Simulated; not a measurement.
# Lattice vibrations of Rh along high-symmetry lines

Rhodium (Rh), cubic, space group Fm3̄m (No. 225); a = 3.829 Å. The plot shows phonons computed with PBE from force constants that density-functional perturbation theory gave on 4 × 4 × 4 wavevectors (a plane-wave cutoff of 420 eV and 24 × 24 × 24 k-points), at the computed lattice constants.

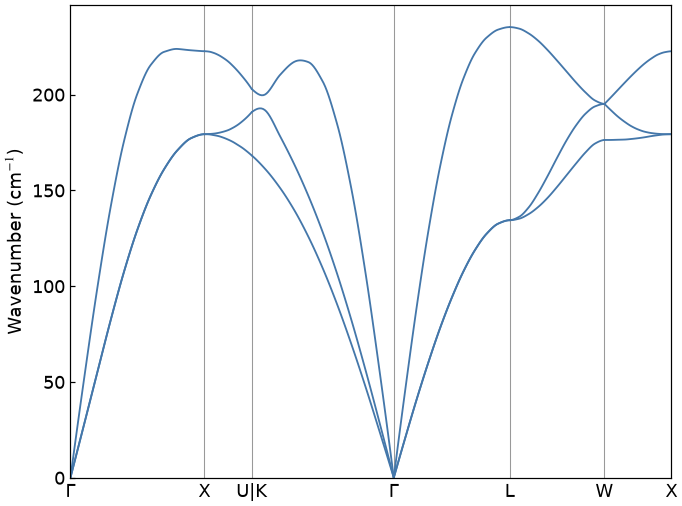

On the lines shown the spectrum ends at 235 cm⁻¹, at L. The slopes of the acoustic branches next to Γ give speeds of sound towards X of 3.1 km/s for the two transverse waves and 5.8 km/s for the longitudinal one. Along Γ–X, for example, the two lowest branches coincide: they are the transverse acoustic pair, which reaches 179 cm⁻¹ at X. The zero-point energy comes to 31.2 meV per atom.

```
point  frequencies (cm⁻¹)
    Γ            0.0 (3×)
    X       179 (2×), 223
 U, K       168, 191, 203
    L       134 (2×), 235
    W       176, 195 (2×)
```

Measured cost: 4.7 min on 4 threads of Arm Neoverse V2, shared host (DFPT phonons, PBE, Rh, 1 atom, k-mesh 24×24×24, cutoff 420 eV, q-mesh 4×4×4).
